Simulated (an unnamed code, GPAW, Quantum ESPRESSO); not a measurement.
# Simulated XPS, UPS and emission spectra of BeS, part 7 of 7

What would valence photoemission of BeS look like, and what sets its shape?

unnamed code, Quantum ESPRESSO 7.5 and GPAW 26.7.0; DFT, PBEsol, plane-wave PAW, default files, scalar-relativistic (the session's first sound run).

So far. Step 4 (The same cell in Quantum ESPRESSO): At this level the gap is 2.93 eV on the k-mesh of the self-consistent run, which can miss the band edges. Step 7 (Quantum ESPRESSO: bands): The path shows an indirect gap of 2.93 eV (valence top at Γ, conduction bottom at X). The least direct gap is 5.54 eV.

The database entry behind the starting cell differs from later determinations by our own check (0.1 to 0.3 % short, probably kX units), so it need not match the best structure at ambient conditions.

**9. GPAW with atomic orbitals**

This step: DFT, PBEsol, PAW datasets of GPAW, numerical atomic orbitals (LCAO), scalar-relativistic (GPAW 26.7.0).

An atomic-orbital basis pays off in large cells; this run shows what it costs in accuracy.

Contents of run.py:

```python
import json
import numpy as np
from ase import Atoms
from ase.parallel import paropen
from gpaw import GPAW, PW, FermiDirac, Mixer, MixerDif, setup_paths

setup_paths.insert(0, '.')
atoms = Atoms(['S', 'Be'],
              cell=[[0.0, 2.425, 2.425], [2.425, 0.0, 2.425], [2.425, 2.425, 0.0]],
              scaled_positions=[[0.75, 0.75, 0.75], [0.0, 0.0, 0.0]],
              pbc=(True, True, True))
params = dict(mode='lcao',
              xc='PBEsol',
              kpts={'size': (10, 10, 10), 'gamma': True},
              occupations=FermiDirac(0.02),
              nbands=-8,
              maxiter=200,
              txt='gs.txt',
              basis='dzp',
              h=0.2)
atoms.calc = calc = GPAW(**params)
atoms.get_potential_energy()
ef = calc.get_fermi_level()
nk, ns = len(calc.get_ibz_k_points()), calc.get_number_of_spins()
out = dict(free=atoms.get_potential_energy(force_consistent=True), ef=ef, nel=calc.get_number_of_electrons(), cell=atoms.cell[:], frac=atoms.get_scaled_positions(wrap=False),
           eig=[[calc.get_eigenvalues(k, s) for k in range(nk)] for s in range(ns)], forces=atoms.get_forces(apply_constraint=False))
dense = calc.fixed_density(kpts={'size': (14, 14, 14), 'gamma': True}, txt='dos.txt')
out['eig_dense'] = [[dense.get_eigenvalues(k, s) for k in range(len(dense.get_ibz_k_points()))] for s in range(ns)]
dos = dense.dos(shift_fermi_level=False)
e = ef + np.arange(-36, 12, 0.05)
out['e'], out['dos'] = e - ef, dos.raw_dos(e, width=0.1)
kpts = [[0.0, 0.0, 0.0], [-0.033333, -0.033333, 0.0], [-0.066667, -0.066667, 0.0], [-0.1, -0.1, 0.0], ..., [-0.5, -0.5, 0.0]]  # list cut here
bands = calc.fixed_density(kpts=kpts, symmetry='off', txt='bands.txt')
out['band_e'] = [[bands.get_eigenvalues(k, s) for k in range(len(kpts))] for s in range(ns)]
with paropen('out.json', 'w') as f:
    json.dump(out, f, default=lambda a: a.tolist())
```

On the command line:

```
$ gpaw-setup -f PBEsol S > setup.log
$ gpaw-setup -f PBEsol Be > setup.log
$ OMP_NUM_THREADS=1 mpirun -n 4 gpaw python run.py > run.log
```

Numbers of over 12 decimals in the logs are rounded to 6 here.

What it wrote:

```text
__  _  _
 | _ |_)|_||  |
 |__||  | ||/\| - 26.7.0

units:  Angstrom and eV
cores:  4
OpenMP: True

Versions:

Paths:

Git-hashes:

OMP_NUM_THREADS: 1

Environment variables:
  GPAW_CPUPY:          False
  GPAW_DEBUG:          False
  GPAW_MPI_BACKEND:    cgpaw
  GPAW_MPI_OPTIONS:    None
  GPAW_NO_C_EXTENSION: False
  GPAW_NO_GPU_MPI:     False
  GPAW_TRACE:          False
  GPAW_USE_GPUS:       False

Input parameters:
  mode=LCAO(),
  basis={'default': 'dzp'},
  h=0.2,
  kpts=MonkhorstPack(size=(10, 10, 10), gamma=True),
  maxiter=200,
  nbands=-8,
  occupations=Occupations(name='fermi-dirac', width=0.02, fixmagmom=False),
  xc=XC(name='PBEsol')

                   S

       Be

Atoms  # Å, Bohr magnetons
|   | symbol |        x |        y |        z |    initial magnetic moments |
|---|--------|----------|----------|----------|-----------------------------|
| 0 |      S | 3.637500 | 3.637500 | 3.637500 | ( 0.0000,  0.0000,  0.0000) |
| 1 |     Be | 0.000000 | 0.000000 | 0.000000 | ( 0.0000,  0.0000,  0.0000) |

Unit cell  # Å
| periodic |        x |        y |        z |  lengths |    angles |
|----------|----------|----------|----------|----------|-----------|
|      yes | 0.000000 | 2.425000 | 2.425000 | 3.429468 | 60.000000 |
|      yes | 2.425000 | 0.000000 | 2.425000 | 3.429468 | 60.000000 |
|      yes | 2.425000 | 2.425000 | 0.000000 | 3.429468 | 60.000000 |

Number of symmetries: 24
Symmetry operations  # r_c * U_cc + t_c -> r_c
|    | kind |            matrix            |
|----|------|------------------------------|
|  0 |  E   |  1, 0, 0,  0, 1, 0,  0, 0, 1 |
|  1 |  σ   |  1, 0, 0,  0, 0, 1,  0, 1, 0 |
|  2 |  σ   |  1, 0,-1,  0, 1,-1,  0, 0,-1 |
|  3 |  C3  |  1, 0,-1,  0, 0,-1,  0, 1,-1 |
|  4 |  C3  |  1,-1, 0,  0,-1, 1,  0,-1, 0 |
|  5 |  σ   |  1,-1, 0,  0,-1, 0,  0,-1, 1 |
|  6 |  σ   |  0, 1, 0,  1, 0, 0,  0, 0, 1 |
|  7 |  C3  |  0, 1, 0,  0, 0, 1,  1, 0, 0 |
|  8 |  C2  |  0, 1,-1,  1, 0,-1,  0, 0,-1 |
|  9 |  S4  |  0, 1,-1,  0, 0,-1,  1, 0,-1 |
| 10 |  C3  |  0, 0, 1,  1, 0, 0,  0, 1, 0 |
| 11 |  σ   |  0, 0, 1,  0, 1, 0,  1, 0, 0 |
| 12 |  S4  |  0, 0,-1,  1, 0,-1,  0, 1,-1 |
| 13 |  C3  |  0, 0,-1,  0, 1,-1,  1, 0,-1 |
| 14 |  S4  |  0,-1, 1,  1,-1, 0,  0,-1, 0 |
| 15 |  C2  |  0,-1, 1,  0,-1, 0,  1,-1, 0 |
| 16 |  C3  |  0,-1, 0,  1,-1, 0,  0,-1, 1 |
| 17 |  S4  |  0,-1, 0,  0,-1, 1,  1,-1, 0 |
| 18 |  S4  | -1, 1, 0, -1, 0, 1, -1, 0, 0 |
| 19 |  C3  | -1, 1, 0, -1, 0, 0, -1, 0, 1 |
| 20 |  C3  | -1, 0, 1, -1, 1, 0, -1, 0, 0 |
| 21 |  S4  | -1, 0, 1, -1, 0, 0, -1, 1, 0 |
| 22 |  σ   | -1, 0, 0, -1, 1, 0, -1, 0, 1 |
| 23 |  C2  | -1, 0, 0, -1, 0, 1, -1, 1, 0 |

BZ-sampling:
  Number of BZ points: 1000
  Number of IBZ points: 47

  Monkhorst-Pack size: [10, 10, 10]
  Monkhorst-Pack shift: [0.05, 0.05, 0.05]

K-points  # in reciprocal-cell coordinates
|     |                                coordinates |     weight |
|-----|--------------------------------------------|------------|
|   0 | (  0.00000000,   0.00000000,   0.00000000) | 0.00100000 |
|   1 | (  0.10000000,   0.10000000,   0.00000000) | 0.00600000 |
|   2 | (  0.10000000,   0.10000000,   0.10000000) | 0.00800000 |
|   3 | (  0.20000000,   0.10000000,   0.10000000) | 0.01200000 |
|   4 | (  0.20000000,   0.20000000,   0.00000000) | 0.00600000 |
|   5 | (  0.20000000,   0.20000000,   0.10000000) | 0.02400000 |
|   6 | (  0.20000000,   0.20000000,   0.20000000) | 0.00800000 |
|   7 | (  0.30000000,   0.20000000,   0.10000000) | 0.02400000 |
|   8 | (  0.30000000,   0.20000000,   0.20000000) | 0.02400000 |
|   9 | (  0.30000000,   0.30000000,   0.00000000) | 0.00600000 |
| ... |                                            |            |
|  46 | (  0.50000000,   0.50000000,   0.50000000) | 0.00400000 |

basis functions: 18
Spin-components: 1 (collinear spins)
Bands:           12
Projectors:      10
Spin-degeneracy: 2
Datatype:        <class 'complex'>

  Storage: CPU
  Wave functions: 162_432 bytes (40_608 per core)

Parallelization:
  kpt:    4
  domain: 1
  band:   1

Density:
  Valence electrons: 8.0
  Components: 1
  Grid points: [16 16 16]
  Charge: 0.0  # |e|

Potential:
  Grid points: [16 16 16]

species:
  S:
    name:    Sulfur
    Z:       16.0
    valence: 6
    core:    10
    charge:  0.0  # [|e|]
    compensation charges:
      type: gauss
      rc: 0.24  # [Å]
      lmax: 2
    cutoffs:
      filter: 1.77  # [Å]
      core: 1.66  # [Å]
    projectors
    | kind |    occ | energy [eV] | rcut [Å] |
    |------|--------|-------------|----------|
    |   3s |  2.000 |     -17.192 |    0.974 |
    |   3p |  4.000 |      -6.978 |    0.979 |
    |    s |        |      10.020 |    0.974 |
    |    p |        |      20.234 |    0.979 |
    |    d |        |       0.000 |    0.900 |

    LCAO basis set for S:
      Name: dzp
      File: S.dzp.basis.gz
      Number of radial functions: 5
      Number of spherical harmonics: 13
        l=0, rc=5.5156 Bohr: 3s-sz confined orbital
        l=1, rc=6.9375 Bohr: 3p-sz confined orbital
        l=0, rc=3.0469 Bohr: 3s-dz split-valence wave
        l=1, rc=3.9375 Bohr: 3p-dz split-valence wave
        l=2, rc=6.9375 Bohr: d-type Gaussian polarization
      Number of RI-basis functions 0

  Be:
    name:    Beryllium
    Z:       4.0
    valence: 2
    core:    2
    charge:  0.0  # [|e|]
    compensation charges:
      type: gauss
      rc: 0.25  # [Å]
      lmax: 2
    cutoffs:
      filter: 1.42  # [Å]
      core: 1.77  # [Å]
    projectors
    | kind |    occ | energy [eV] | rcut [Å] |
    |------|--------|-------------|----------|
    |   2s |  2.000 |      -5.543 |    0.794 |
    |   2p |  0.000 |      -1.968 |    0.794 |
    |    s |        |      21.668 |    0.794 |
    |    p |        |      25.243 |    0.794 |
    |    d |        |       0.000 |    0.794 |

    LCAO basis set for Be:
      Name: dzp
      File: Be.dzp.basis.gz
      Number of radial functions: 3
      Number of spherical harmonics: 5
        l=0, rc=8.2188 Bohr: 2s-sz confined orbital
        l=0, rc=4.8281 Bohr: 2s-dz split-valence wave
        l=1, rc=8.2188 Bohr: p-type Gaussian polarization
      Number of RI-basis functions 0

Reference energy: -11235.725866  # eV

eigensolver:
  <gpaw.new.lcao.eigensolver.LCAOEigensolver object at 0x13ce120e8dd0>
density mixing:
  MSR1-Mixer
  Pratt-step length: 0.05
  Maximum mixing coefficient: 0.75
  Old densities: 10
  SVD Regularization: 0.005
  Good broyden scale: 1.0
  Trust region scale: 1.0
  Backstep threshold: 4.0
  History deletion threshold: 6.0
  Fourier metric: weight=20.0, sigma=0.015

occupation numbers:
[...]
|  0 |  E   |  1, 0, 0,  0, 1, 0,  0, 0, 1 |
|  1 |  σ   |  1, 0, 0,  0, 0, 1,  0, 1, 0 |
|  2 |  σ   |  1, 0,-1,  0, 1,-1,  0, 0,-1 |
|  3 |  C3  |  1, 0,-1,  0, 0,-1,  0, 1,-1 |
|  4 |  C3  |  1,-1, 0,  0,-1, 1,  0,-1, 0 |
|  5 |  σ   |  1,-1, 0,  0,-1, 0,  0,-1, 1 |
|  6 |  σ   |  0, 1, 0,  1, 0, 0,  0, 0, 1 |
|  7 |  C3  |  0, 1, 0,  0, 0, 1,  1, 0, 0 |
|  8 |  C2  |  0, 1,-1,  1, 0,-1,  0, 0,-1 |
|  9 |  S4  |  0, 1,-1,  0, 0,-1,  1, 0,-1 |
| 10 |  C3  |  0, 0, 1,  1, 0, 0,  0, 1, 0 |
| 11 |  σ   |  0, 0, 1,  0, 1, 0,  1, 0, 0 |
| 12 |  S4  |  0, 0,-1,  1, 0,-1,  0, 1,-1 |
| 13 |  C3  |  0, 0,-1,  0, 1,-1,  1, 0,-1 |
| 14 |  S4  |  0,-1, 1,  1,-1, 0,  0,-1, 0 |
| 15 |  C2  |  0,-1, 1,  0,-1, 0,  1,-1, 0 |
| 16 |  C3  |  0,-1, 0,  1,-1, 0,  0,-1, 1 |
| 17 |  S4  |  0,-1, 0,  0,-1, 1,  1,-1, 0 |
| 18 |  S4  | -1, 1, 0, -1, 0, 1, -1, 0, 0 |
| 19 |  C3  | -1, 1, 0, -1, 0, 0, -1, 0, 1 |
| 20 |  C3  | -1, 0, 1, -1, 1, 0, -1, 0, 0 |
| 21 |  S4  | -1, 0, 1, -1, 0, 0, -1, 1, 0 |
| 22 |  σ   | -1, 0, 0, -1, 1, 0, -1, 0, 1 |
| 23 |  C2  | -1, 0, 0, -1, 0, 1, -1, 1, 0 |

BZ-sampling:
  Number of BZ points: 1000
  Number of IBZ points: 47

  Monkhorst-Pack size: [10, 10, 10]
  Monkhorst-Pack shift: [0.05, 0.05, 0.05]

K-points  # in reciprocal-cell coordinates
|     |                                coordinates |     weight |
|-----|--------------------------------------------|------------|
|   0 | (  0.00000000,   0.00000000,   0.00000000) | 0.00100000 |
|   1 | (  0.10000000,   0.10000000,   0.00000000) | 0.00600000 |
|   2 | (  0.10000000,   0.10000000,   0.10000000) | 0.00800000 |
|   3 | (  0.20000000,   0.10000000,   0.10000000) | 0.01200000 |
|   4 | (  0.20000000,   0.20000000,   0.00000000) | 0.00600000 |
|   5 | (  0.20000000,   0.20000000,   0.10000000) | 0.02400000 |
|   6 | (  0.20000000,   0.20000000,   0.20000000) | 0.00800000 |
|   7 | (  0.30000000,   0.20000000,   0.10000000) | 0.02400000 |
|   8 | (  0.30000000,   0.20000000,   0.20000000) | 0.02400000 |
|   9 | (  0.30000000,   0.30000000,   0.00000000) | 0.00600000 |
| ... |                                            |            |
|  46 | (  0.50000000,   0.50000000,   0.50000000) | 0.00400000 |

basis functions: 18
Spin-components: 1 (collinear spins)
Bands:           12
Projectors:      10
Spin-degeneracy: 2
Datatype:        <class 'complex'>

  Storage: CPU
  Wave functions: 162_432 bytes (40_608 per core)

Parallelization:
  kpt:    4
  domain: 1
  band:   1

Density:
  Valence electrons: 8.0
  Components: 1
  Grid points: [16 16 16]
  Charge: 0.0  # |e|

Potential:
  Grid points: [16 16 16]

species:
  S:
    name:    Sulfur
    Z:       16.0
    valence: 6
    core:    10
    charge:  0.0  # [|e|]
    compensation charges:
      type: gauss
      rc: 0.24  # [Å]
      lmax: 2
    cutoffs:
      filter: 1.77  # [Å]
      core: 1.66  # [Å]
    projectors
    | kind |    occ | energy [eV] | rcut [Å] |
    |------|--------|-------------|----------|
    |   3s |  2.000 |     -17.192 |    0.974 |
    |   3p |  4.000 |      -6.978 |    0.979 |
    |    s |        |      10.020 |    0.974 |
    |    p |        |      20.234 |    0.979 |
    |    d |        |       0.000 |    0.900 |

    LCAO basis set for S:
      Name: dzp
      File: S.dzp.basis.gz
      Number of radial functions: 5
      Number of spherical harmonics: 13
        l=0, rc=5.5156 Bohr: 3s-sz confined orbital
        l=1, rc=6.9375 Bohr: 3p-sz confined orbital
        l=0, rc=3.0469 Bohr: 3s-dz split-valence wave
        l=1, rc=3.9375 Bohr: 3p-dz split-valence wave
        l=2, rc=6.9375 Bohr: d-type Gaussian polarization
      Number of RI-basis functions 0

  Be:
    name:    Beryllium
    Z:       4.0
    valence: 2
    core:    2
    charge:  0.0  # [|e|]
    compensation charges:
      type: gauss
      rc: 0.25  # [Å]
      lmax: 2
    cutoffs:
      filter: 1.42  # [Å]
      core: 1.77  # [Å]
    projectors
    | kind |    occ | energy [eV] | rcut [Å] |
    |------|--------|-------------|----------|
    |   2s |  2.000 |      -5.543 |    0.794 |
    |   2p |  0.000 |      -1.968 |    0.794 |
    |    s |        |      21.668 |    0.794 |
    |    p |        |      25.243 |    0.794 |
    |    d |        |       0.000 |    0.794 |

    LCAO basis set for Be:
      Name: dzp
      File: Be.dzp.basis.gz
      Number of radial functions: 3
      Number of spherical harmonics: 5
        l=0, rc=8.2188 Bohr: 2s-sz confined orbital
        l=0, rc=4.8281 Bohr: 2s-dz split-valence wave
        l=1, rc=8.2188 Bohr: p-type Gaussian polarization
      Number of RI-basis functions 0

Reference energy: -11235.725866  # eV

eigensolver:
  <gpaw.new.lcao.eigensolver.LCAOEigensolver object at 0x13ce11f98bf0>
density mixing:
  MSR1-Mixer
  Pratt-step length: 0.05
  Maximum mixing coefficient: 0.75
  Old densities: 10
  SVD Regularization: 0.005
  Good broyden scale: 1.0
  Trust region scale: 1.0
  Backstep threshold: 4.0
  History deletion threshold: 6.0
  Fourier metric: weight=20.0, sigma=0.015

occupation numbers:
  Fermi-Dirac:
    width: 0.0200  # eV

FastPoissonSolver using
    Stencil: 12*3+1=37 point O(h^6) finite-difference Laplacian
    FFT axes: [np.int64(0), np.int64(1), np.int64(2)]
    FST axes: []

xc functional:
  name: PBEsol with 2 nearest neighbor stencil
interpolation: tri-quintic # 5. degree polynomial

convergence criteria:
- Maximum [total energy] change in last 3 cyles: 0.0005 eV / valence electron
- Maximum integral of absolute [dens]ity change: 0.0001 electrons / valence electron
- Maximum integral of absolute [eigenst]ate change: 4e-08 eV^2 / valence electron
maximum number of iterations: 200

SCF iterations
|iter     |      energy | eigst |  dens |
|---------|-------------|-------|-------|
|iter:   1|   -9.708844 |      c|       |
|iter:   2|   -9.705135 |      c| -1.07 |
|iter:   3|   -9.684587 |      c| -1.09 |
|iter:   4|   -9.685529 |      c| -1.67 |
|iter:   5|   -9.685560c|      c| -2.58 |
|iter:   6|   -9.685563c|      c| -3.03 |
|iter:   7|   -9.685563c|      c| -4.30c|

Converged in 7 steps
Energy contributions relative to reference atoms: (reference = -11235.725866)

Energy contributions:
  Kinetic:          14.077019
  Coulomb:         -12.457100
  Zero:              0.089795
  External:          0.000000
  Xc:              -11.395278
  Entropy:          -0.000000
  Spinorbit:         0.000000
  ----------------------------
  Free energy:      -9.685563
  Extrapolated:     -9.685563

dipole moment: (-1.666998, -1.666998, -1.666998)  # |e|*Ang

Fermi level: 6.505
Eigenvalues  # (at kpt = [0.000, 0.000, 0.000])
| band index |      eig [eV] | occ [0-2] |
|------------|---------------|-----------|
|          0 |        -8.995 |     2.000 |
|          1 |         4.825 |     2.000 |
|          2 |         4.825 |     2.000 |
|          3 |         4.826 |     2.000 |
|          4 |        10.449 |     0.000 |
|          5 |        10.951 |     0.000 |
|          6 |        10.953 |     0.000 |
|          7 |        10.953 |     0.000 |
|          8 |        21.375 |     0.000 |
|          9 |        21.914 |     0.000 |
|         10 |        21.914 |     0.000 |
|         11 |        28.520 |     0.000 |

Gap: 3.862 eV
Transition (v -> c):
  (s=0, k=0, n=3, [0.00, 0.00, 0.00]) -> (s=0, k=24, n=4, [0.40, 0.40, 0.00])
Direct/indirect transitions are different
Direct gap: 5.623 eV
Transition at: (s=0, k=0, n=3, [0.00, 0.00, 0.00])

Forces  # eV/Ang
|        x |        y |        z |
|----------|----------|----------|
| -0.00000 |  0.00000 | -0.00000 |  # S    0
|  0.00000 | -0.00000 |  0.00000 |  # Be   1


Max RSS: 200.555  # MiB
```

This step gave:

- free energy: -9.686 eV
- Fermi energy: 6.505 eV
- gap on the path: 3.827 eV
- least direct gap on the path: 5.623 eV
- gap from the DOS mesh: 3.856 eV

Electronic bands along the path, in eV, zero at the valence-band maximum; v1 is the highest filled band, c1 the lowest empty one:

```
    point      v4     v3     v2     v1    c1
        Γ  -13.82   0.00   0.00   0.00  5.62
        X  -11.59  -5.19  -2.71  -2.71  5.75
        U  -11.61  -4.73  -4.18  -2.25  6.64
jump to K  -11.61  -4.73  -4.18  -2.25  6.64
        Γ  -13.82   0.00   0.00   0.00  5.62
        L  -12.16  -5.95  -1.05  -1.05  5.76
        W  -11.54  -4.45  -3.96  -3.37  8.98
        X  -11.59  -5.19  -2.71  -2.71  5.75
```

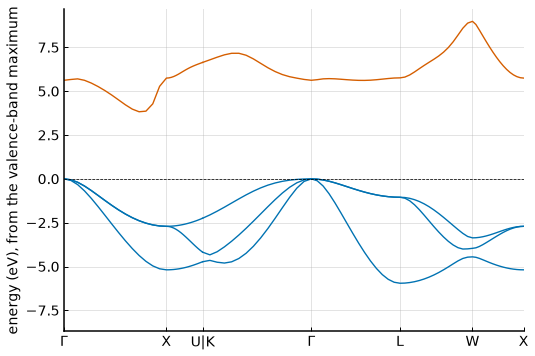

Electronic bands along the path; lines of filled and empty bands in two colours.

The DOS has structure finer than the step of the table below, so its rows give means over 2 eV, whole bins alone (the curve runs from -14.9 to 7.98 eV). Peaks (eV: height): -11.7: 1.93, -4.8: 2.2, -2.5: 1.89, -2.1: 1.70, 6.9: 1.67, 7.3: 2.08, 7.8: 2.11.

Table of DOS by E, zero at the valence-band maximum; means over each step:

| E (eV) | DOS (states/eV/cell) |
| --- | --- |
| -12 | 0.886 |
| -10 | 0 |
| -8 | 0 |
| -6 | 0.284 |
| -4 | 1.02 |
| -2 | 1.42 |
| 0 | 0.275 |
| 2 | 0 |
| 4 | 0.0910 |
| 6 | 0.894 |

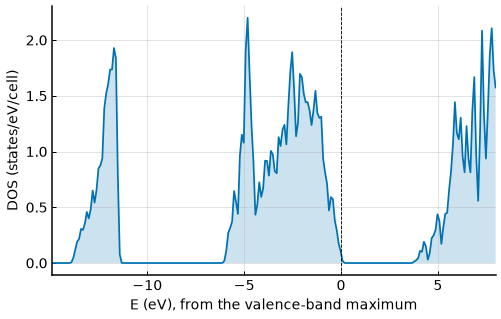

DOS against E.

**10. Cross-check between programs**

Each program ran the same cell and functional with its own potentials and basis. Levels are from each run's zero of energy. The LCAO run uses a double-zeta polarised basis, which isn't converged: its levels can miss those of plane waves by tenths of an eV or more, filled ones included.

| quantity | unnamed code | QE | GPAW | GPAW LCAO |
| --- | --- | --- | --- | --- |
| gap on the path (eV) | 2.92 | 2.93 | 2.93 | 3.83 |

**11. What came out**

```json
{
  "least gap on the mesh and the path": "2.92 eV",
  "strongest listed peak within 13 eV of the zero, at 1486.7 eV": "11.8 eV binding, mostly S 3s",
  "strongest listed peak within 13 eV of the zero, at 21.2 eV": "2.3 eV binding, mostly S 3p",
  "PBEsol (1.6 s on 4 threads)": "gap 2.92 eV, highest Al Kα peak within 13 eV at 11.8 eV (S 3s)",
  "volume × 0.96 (1.6 s on 4 threads)": "gap 2.83 eV, highest Al Kα peak within 13 eV at 12.0 eV (S 3s)",
  "qe": "gap 2.93 eV, highest Al Kα peak within 13 eV at 11.8 eV (S 3s)"
}
```

In words: BeS is an insulator or semiconductor at the base level (gap 2.92 eV), and its valence spectrum changes with photon energy as the shells' cross sections do. At 21.2 eV the valence spectrum has its highest listed peaks within 10.2 eV at 2.3 eV (S 3p) and 4.7 eV (S 3p). At 1486.7 eV the valence spectrum has its highest listed peak within 13 eV at 11.8 eV (S 3s). The shell named is the one with most of the intensity, cross sections included, not always the one with most states there. In the main run, from 1486.7 eV towards hard X-rays the S 3s share grows by 29 points, as its cross section falls more slowly with photon energy than those of the shells it gains on. With volume scaled by 0.96, the gap on the path moves from 2.92 to 2.83 eV. The plane-wave programs agree on the gap on the path to 0.01 eV. At 21.2 eV the area is led by S 3p (94 %), at 9251.7 eV by S 3s (93 %), a shell that the model's window at 21.2 eV leaves out. Kohn–Sham levels aren't quasiparticle energies, so peak positions are approximate. Each run has its own recipe for the spectra (widths, photon energies, in some runs the light), so peak heights and places can differ between runs for that reason too. Semilocal Kohn–Sham gaps are too small as a rule.

[Logs are printed without paths, hosts, clocks, repeated set-up lines and the standing remarks that a program may print on its own settings, such as how far it seeks lower states.]

[Hosts, paths, dates, database ids (printed as entryN), source tags and the programs' standing remarks are cut or masked in the printed files.]

[Maps of the electrostatic potential energy from the unnamed code leave out the sawtooth potential of an applied field or a dipole correction, so their vacuum need not be flat; work functions include it.]

[Peak lists hold at most the 14 tallest peaks of each spectrum; further lines can be left out.]
